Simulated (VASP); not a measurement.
## CdGeAs2 with PBEsol: from relaxation to properties

What structure and properties does PBEsol give CdGeAs2, and how near are they to the measured ones? The steps: relaxing cell and atoms (PBEsol), second relaxation, single point with fields (PBEsol), band structure (PBEsol), total and projected DOS (PBEsol), zone-centre phonons (PBEsol) and electric field gradients (PBEsol). The start is a computed cell from the Materials Project.

Program: VASP 6.6.1. Level of theory: PBEsol; plane waves and PAW (Cd, Ge_d, As). Results are calculated unless marked as measured.

Experimental background.

“Homogeneous limit of Cd(1-x)Mn(x)GeAs(2) alloy: electrical and magnetic properties” (2014, arxiv:1401.4037) reports for CdGeAs2, tetragonal chalcopyrite, by high-resolution XRD, Rietveld refinement (undoped vertical Bridgman crystal): lattice constant a (a of pure CdGeAs2) 5.9452 ± 0.0002 Å; lattice constant c (c of pure CdGeAs2) 11.2153 ± 0.0003 Å.

## (1) The structure

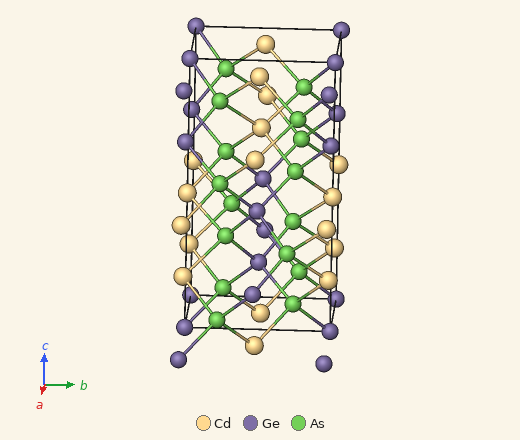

The cell as given, slightly off an axis (cadmium orange, germanium purple, arsenic green). 2×1×1 cells are drawn. This picture shows the conventional cell, with its axes. Bonds to atoms that aren't drawn are left out. Some periodic images of atoms are drawn too.

## (2) Relaxing cell and atoms (PBEsol)

Properties are meant for the cell that this level of theory prefers, so cell and atoms are relaxed first (ISIF = 3) until forces and stress are small; EDIFFG sets the threshold. PBEsol restores the gradient expansion of exchange and is tuned for the cells of solids.

Contents of INCAR:

```
SYSTEM = CdGeAs2
PREC = Accurate
ENCUT = 410
EDIFF = 1E-06
NELM = 100
ISMEAR = 0
SIGMA = 0.05
LREAL = .FALSE.
ALGO = Normal
GGA = PS
NBANDS = 44
LORBIT = 11
LWAVE = .FALSE.
LCHARG = .FALSE.
KPAR = 4
IBRION = 2
NSW = 60
ISIF = 3
EDIFFG = -0.01
```

Contents of POSCAR:

```
CdGeAs2
1.0
   -2.9888745628      2.9888745628      5.6642966801
    2.9888745628     -2.9888745628      5.6642966801
    2.9888745628      2.9888745628     -5.6642966801
Cd Ge As
2 2 4
Direct
    0.2500000000      0.7500000000      0.5000000000
    0.5000000000      0.5000000000      0.0000000000
    0.0000000000      0.0000000000      0.0000000000
    0.7500000000      0.2500000000      0.5000000000
    0.8750000000      0.3462175700      0.9712175700
    0.6537824300      0.6250000000      0.5287824300
    0.3750000000      0.9037824300      0.0287824300
    0.0962175700      0.1250000000      0.4712175700
```

Contents of KPOINTS:

```
Automatic mesh
0
Gamma
5 5 5
0 0 0
```

Potentials, in the order of the species: Cd, Ge_d and As (PBE family, release 64).

Command:

```sh
$ mpirun -np 4 vasp_std
```

Log:

```text
[banner, memory and clock lines left out]
running    4 mpi-ranks, on    1 nodes
 distrk:  each k-point on    1 cores,    4 groups
 distr:  one band on    1 cores,    1 groups

 POSCAR found type information on POSCAR CdGeAs
 POSCAR found :  3 types and       8 ions
|                                                                             |
|               ----> ADVICE to this user running VASP <----                  |
|                                                                             |
|     You enforced a specific xc type in the INCAR file but a different       |
|     [... a line on the potential file left out ...]
|     I HOPE YOU KNOW WHAT YOU ARE DOING!                                     |
|                                                                             |

 LDA part: xc-table for (Slater+PW92), standard interpolation
 POSCAR, INCAR and KPOINTS ok, starting setup
 FFT: planning ... GRIDC
 FFT: planning ... GRID_SOFT
 FFT: planning ... GRID
 WAVECAR not read
 entering main loop
       N       E                     dE             d eps       ncg     rms          rms(c)
DAV:   1     0.630162766691E+03    0.63016E+03   -0.29408E+04  2004   0.232E+03
DAV:   2     0.635614120677E+02   -0.56660E+03   -0.54941E+03  1592   0.719E+02
DAV:   3    -0.288516070965E+02   -0.92413E+02   -0.91155E+02  1828   0.166E+02
DAV:   4    -0.340062615007E+02   -0.51547E+01   -0.51373E+01  1864   0.458E+01
DAV:   5    -0.341140295435E+02   -0.10777E+00   -0.10769E+00  1876   0.679E+00    0.835E+00
DAV:   6    -0.332220792034E+02    0.89195E+00   -0.19646E+00  1836   0.117E+01    0.648E+00
DAV:   7    -0.331238915133E+02    0.98188E-01   -0.77295E-01  1888   0.367E+00    0.274E+00
DAV:   8    -0.331144238366E+02    0.94677E-02   -0.10017E-01  1772   0.256E+00    0.536E-01
DAV:   9    -0.331132518327E+02    0.11720E-02   -0.16540E-02  1832   0.126E+00    0.118E-01
DAV:  10    -0.331129913706E+02    0.26046E-03   -0.18987E-03  1752   0.373E-01    0.480E-02
DAV:  11    -0.331130930128E+02   -0.10164E-03   -0.75254E-04  1904   0.148E-01    0.348E-02
DAV:  12    -0.331130630800E+02    0.29933E-04   -0.18249E-04  1576   0.101E-01    0.148E-02
DAV:  13    -0.331130678434E+02   -0.47634E-05   -0.10565E-05  1620   0.243E-02    0.797E-03
DAV:  14    -0.331130657322E+02    0.21111E-05   -0.78801E-06  1700   0.223E-02    0.838E-04
DAV:  15    -0.331130657548E+02   -0.22545E-07   -0.13077E-06  1128   0.503E-03
   1 F= -.33113066E+02 E0= -.33113062E+02  d E =-.331131E+02
 curvature:   0.00 expect dE= 0.000E+00 dE for cont linesearch  0.000E+00
 trial: gam= 0.00000 g(F)=  0.537E-02 g(S)=  0.165E-01 ort = 0.000E+00 (trialstep = 0.100E+01)
 search vector abs. value=  0.218E-01
 bond charge predicted
       N       E                     dE             d eps       ncg     rms          rms(c)
DAV:   1    -0.333167002881E+02   -0.20363E+00   -0.36305E+00  1896   0.193E+01    0.287E+00
DAV:   2    -0.331571129557E+02    0.15959E+00   -0.40148E-01  1836   0.716E+00    0.118E+00
DAV:   3    -0.331291059467E+02    0.28007E-01   -0.57163E-02  1888   0.209E+00    0.808E-01
DAV:   4    -0.331232164454E+02    0.58895E-02   -0.11227E-02  1800   0.764E-01    0.194E-01
DAV:   5    -0.331228004881E+02    0.41596E-03   -0.29988E-03  1816   0.525E-01    0.966E-02
DAV:   6    -0.331228031568E+02   -0.26687E-05   -0.49937E-04  1856   0.154E-01    0.263E-02
DAV:   7    -0.331227894211E+02    0.13736E-04   -0.36686E-05  1736   0.484E-02    0.154E-02
DAV:   8    -0.331227888529E+02    0.56818E-06   -0.11905E-05  1664   0.188E-02    0.431E-03
DAV:   9    -0.331227888947E+02   -0.41819E-07   -0.94116E-07   952   0.611E-03
   2 F= -.33122789E+02 E0= -.33122786E+02  d E =-.972314E-02
[...]
3 F= -.33122924E+02 E0= -.33122922E+02  d E =-.985845E-02
[...]
4 F= -.33125323E+02 E0= -.33125321E+02  d E =-.239871E-02
[...]
5 F= -.33125891E+02 E0= -.33125889E+02  d E =-.296699E-02
[...]
6 F= -.33125891E+02 E0= -.33125889E+02  d E =-.296691E-02
 curvature:  -1.02 expect dE=-0.546E-04 dE for cont linesearch -0.411E-06
 ZBRENT: bracketing found
 ZBRENT: accuracy reached
 trial: gam= 0.01903 g(F)=  0.113E-05 g(S)=  0.524E-04 ort =-0.399E-04 (trialstep = 0.114E+01)
 search vector abs. value=  0.535E-04
 bond charge predicted
       N       E                     dE             d eps       ncg     rms          rms(c)
DAV:   1    -0.331260824591E+02   -0.19109E-03   -0.58232E-03  1756   0.466E-01    0.796E-02
DAV:   2    -0.331259894154E+02    0.93044E-04   -0.17094E-04  2008   0.139E-01    0.457E-02
DAV:   3    -0.331259437618E+02    0.45654E-04   -0.43707E-05  2128   0.589E-02    0.148E-02
DAV:   4    -0.331259413322E+02    0.24296E-05   -0.11462E-05  1900   0.258E-02    0.425E-03
DAV:   5    -0.331259413549E+02   -0.22668E-07   -0.13312E-06  1024   0.108E-02
   7 F= -.33125941E+02 E0= -.33125939E+02  d E =-.502418E-04
 trial-energy change:   -0.000050  1 .order   -0.000050   -0.000060   -0.000039
 step:   3.2845(harm=  3.2845)  dis= 0.00004  next Energy=   -33.125978 (dE=-0.867E-04)
 reached required accuracy - stopping structural energy minimisation
```

It took 2 min on 4 MPI ranks of AMD EPYC 9R45, shared host; peak memory 1.5 GiB.

The logs omit lines about the potential files and the build; timing stands in the text.

Parts of OUTCAR (step 2):

```text
ion  position               nearest neighbor table
   1  0.250  0.750  0.500-   7 2.65   6 2.65   8 2.65   5 2.65
   2  0.500  0.500  0.000-   6 2.65   5 2.65   7 2.65   8 2.65
   3  0.000  0.000  0.000-   6 2.45   5 2.45   7 2.45   8 2.45
   4  0.750  0.250  0.500-   7 2.45   6 2.45   5 2.45   8 2.45
   5  0.875  0.346  0.971-   3 2.45   4 2.45   1 2.65   2 2.65
   6  0.654  0.625  0.529-   3 2.45   4 2.45   1 2.65   2 2.65
   7  0.375  0.904  0.029-   4 2.45   3 2.45   2 2.65   1 2.65
   8  0.096  0.125  0.471-   3 2.45   4 2.45   2 2.65   1 2.65

  LATTYP: Found a body centered tetragonal cell.
 ALAT       =     5.9777491256
 C/A-ratio  =     1.8951269319

 Subroutine GETGRP returns: Found  8 space group operations
 (whereof  4 operations were pure point group operations)

The static configuration has the point symmetry S_4 .
 The point group associated with its full space group is D_2d.

 Found     18 irreducible k-points:

   k-points           NKPTS =     18   k-points in BZ     NKDIM =     18   number of bands    NBANDS=     44

   dimension x,y,z NGX =    48 NGY =   48 NGZ =   48
   dimension x,y,z NGXF=    96 NGYF=   96 NGZF=   96

   ENCUT  =  410.0 eV  30.13 Ry    5.49 a.u.  11.67 11.67 11.67*2*pi/ulx,y,z

   NELECT =      72.0000    total number of electrons

 k-points in reciprocal lattice and weights: Automatic mesh
   0.00000000  0.00000000  0.00000000       0.008
   0.20000000 -0.00000000  0.00000000       0.064
   0.40000000 -0.00000000  0.00000000       0.064
   0.20000000  0.20000000  0.00000000       0.064
   0.40000000  0.20000000  0.00000000       0.128
  -0.40000000  0.20000000  0.00000000       0.128
  -0.20000000  0.20000000  0.00000000       0.032
   0.40000000  0.40000000  0.00000000       0.064
  -0.40000000  0.40000000  0.00000000       0.032
[...]
-0.40000000  0.40000000  0.40000000       0.032
  -0.40000000 -0.40000000  0.40000000       0.016

 average (electrostatic) potential at core
       1 -38.4678       2 -38.4678       3 -76.2878       4 -76.2878       5 -51.2319
       6 -51.2319       7 -51.2319       8 -51.2319

 E-fermi :   2.9314

 k-point     1 :       0.0000    0.0000    0.0000
  band No.  band energies     occupation
    ...
     32       0.7316      2.00000
     33       0.7316      2.00000
     34       2.7259      2.00000
     35       2.8167      1.99882
     36       2.8167      1.99882
     37       3.0386      0.00243
     38       4.1631      0.00000
     39       4.5895      0.00000
     40       5.8088      0.00000
     41       5.8088      0.00000
    ...

 k-point     2 :       0.2000   -0.0000    0.0000
  band No.  band energies     occupation
    ...
     32       0.7128      2.00000
     33       0.8258      2.00000
     34       1.2176      2.00000
     35       2.3606      2.00000
     36       2.7736      1.99999
     37       4.1464      0.00000
     38       4.7730      0.00000
     39       5.1055      0.00000
     40       5.4831      0.00000
     41       5.8150      0.00000
    ...

 k-point     3 :       0.4000   -0.0000    0.0000
  band No.  band energies     occupation
    ...
     32       0.2796      2.00000
     33       0.7033      2.00000
     34       1.5099      2.00000
     35       1.6513      2.00000
     36       2.3737      2.00000
     37       4.6393      0.00000
     38       4.8553      0.00000
     39       5.5432      0.00000
     40       6.1613      0.00000
     41       6.3791      0.00000
    ...

  Total       -0.0247527     -0.0247527      0.0507020      0.0000000      0.0000000      0.0000000
  in kB       -0.1985436     -0.1985436      0.4066847      0.0000000      0.0000000      0.0000000
  external PRESSURE =       0.0031992 kB  Pullay stress =       0.0000000 kB

  energy-cutoff  :      410.00
  volume of cell :      199.75
      direct lattice vectors                 reciprocal lattice vectors
    -2.974257874  2.974257874  5.644957575     0.000000000  0.168109162  0.088574625
     2.974257874 -2.974257874  5.644957575     0.168109162  0.000000000  0.088574625
     2.974257874  2.974257874 -5.644957575     0.168109162  0.168109162  0.000000000

 POSITION                                       TOTAL-FORCE (eV/Angst)
 -----------------------------------------------------------------------------------
      2.97426      0.00000      2.82248        -0.000000     -0.000000     -0.000000
      0.00000      0.00000      5.64496        -0.000000      0.000000     -0.000000
      0.00000     -0.00000      0.00000        -0.000000     -0.000000      0.000000
      0.00000      2.97426      2.82248        -0.000000      0.000000      0.000000
      1.33518      4.46139      1.41124        -0.001726     -0.000000      0.000000
      1.48713      1.63908      4.23372        -0.000000      0.001726     -0.000000
      1.63908     -1.48713      7.05620         0.001726      0.000000     -0.000000
      1.48713      1.33518     -1.41124        -0.000000     -0.001726      0.000000
 -----------------------------------------------------------------------------------
    total drift:                               -0.000007     -0.000007     -0.000001

  FREE ENERGIE OF THE ION-ELECTRON SYSTEM (eV)
  ---------------------------------------------------
  free  energy   TOTEN  =       -33.1259413549 eV

  energy  without entropy=      -33.1259366446  energy(sigma->0) =      -33.12593900

 reached required accuracy - stopping structural energy minimisation

 total charge
# of ion       s       p       d       tot
------------------------------------------
    1        0.500   0.368   9.505  10.372
    2        0.500   0.368   9.505  10.372
    3        1.129   1.152  10.056  12.337
    4        1.129   1.152  10.056  12.337
    5        1.234   1.524   0.032   2.790
    6        1.234   1.524   0.032   2.790
    7        1.234   1.524   0.032   2.790
    8        1.234   1.524   0.032   2.790
--------------------------------------------------
tot          8.193   9.135  39.250  56.578

[... 3 further parts left out ...]
```

CONTCAR:

```
CdGeAs2
   1.00000000000000
    -2.9742578740892358    2.9742578740892358    5.6449575745982887
     2.9742578740892358   -2.9742578740892358    5.6449575745982887
     2.9742578740892358    2.9742578740892358   -5.6449575745982887
  Cd              Ge              As
     2     2     4
Direct
     0.2500000000000000    0.7500000000000000    0.5000000000000000
     0.5000000000000000    0.5000000000000000    0.0000000000000000
     0.0000000000000000    0.0000000000000000    0.0000000000000000
     0.7500000000000000    0.2500000000000000    0.5000000000000000
     0.8750000000000000    0.3494556531667275    0.9744556531667274
     0.6505443468332726    0.6250000000000000    0.5255443468332726
     0.3750000000000000    0.9005443468332726    0.0255443468332725
     0.0994556531667276    0.1250000000000000    0.4744556531667275
```

The gap is read on the k-mesh alone, so it is an upper bound where the band edges lie off the mesh. The PAW data sets were made with PBE, which is usual practice but a small mismatch for other functionals. The run keeps the 8 symmetry operations of its start, so it cannot find a distortion of lower symmetry.

The steps of the relaxation:

```tsv
step	energy less that of the first step (eV)	largest force (eV/Å)	pressure (GPa)	volume (Å³)
1	0.0000	0.1668	-0.75	202.41
2	-0.0097	0.1089	0.28	198.93
3	-0.0099	0.1152	0.18	199.29
4	-0.0123	0.0497	0.07	199.52
5	-0.0128	0.0002	0.01	199.70
6	-0.0128	0.0024	0.01	199.71
7	-0.0129	0.0017	0.00	199.75
```

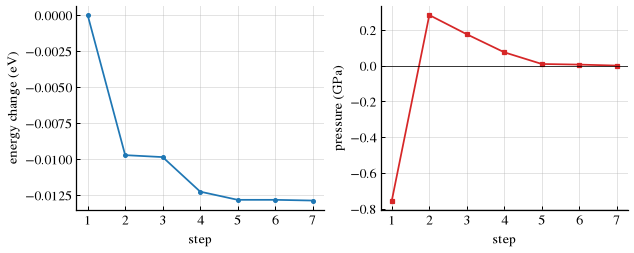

Energy and pressure along the relaxation.

```tsv
conventional cell, symmetrised	before	after	change
a (Å)	5.978	5.949	-0.5 %
b (Å)	5.978	5.949	-0.5 %
c (Å)	11.329	11.290	-0.3 %
volume (Å³/atom)	25.30	24.97	-1.3 %
```

The atoms that moved most (Å, as changes of fractional coordinates times the final cell):

```tsv
atom	dx	dy	dz	length
As6	0.000	-0.019	0.000	0.019
As5	0.019	0.000	0.000	0.019
As8	0.000	0.019	0.000	0.019
As7	-0.019	0.000	0.000	0.019
```

Final coordinates:

```xyz
8
Lattice="-2.9743 2.9743 5.6450 2.9743 -2.9743 5.6450 2.9743 2.9743 -5.6450" Properties=species:S:1:pos:R:3 pbc="T T T"
Cd    2.9743    0.0000    2.8225
Cd    0.0000    0.0000    5.6450
Ge    0.0000    0.0000    0.0000
Ge    0.0000    2.9743    2.8225
As    1.3352    4.4614    1.4112
As    1.4871    1.6391    4.2337
As    1.6391   -1.4871    7.0562
As    1.4871    1.3352   -1.4112
```

This step gave:

```
electrons                       : 72
bands                           : 44
irreducible k-points            : 18
symmetry operations             : 8
free energy (TOTEN)             : -33.13 eV
Fermi energy                    : 2.931 eV
pressure                        : 3.20e-4 GPa
metallic                        : no
valence top at k                : 0, 0, 0
conduction bottom at k          : 0, 0, 0
least direct gap at k           : 0, 0, 0
SCF cycles over all ionic steps : 50
gap on the k-mesh               : 0.2219 eV
least direct gap on the k-mesh  : 0.2219 eV
```

It ends with a largest force of 0.002 eV/Å and a pressure of 0.00 GPa.

(Part 1 of 6 ends here.)

[Lines on the potential files, build, host, timing and source positions are cut from VASP's logs without a mark.]

[Logs are printed without paths, hosts, clocks, repeated set-up lines and the standing remarks that a program may print on its own settings, such as how far it seeks lower states.]

[Hosts, paths, dates, database ids (printed as entryN), source tags and the programs' standing remarks are cut or masked in the printed files.]

[A measured line is paired with the nearest computed mode of its activity, which favours agreement.]

[In band tables of VASP the shares of atoms and orbitals are scaled to a sum of 1 inside the atoms' spheres.]
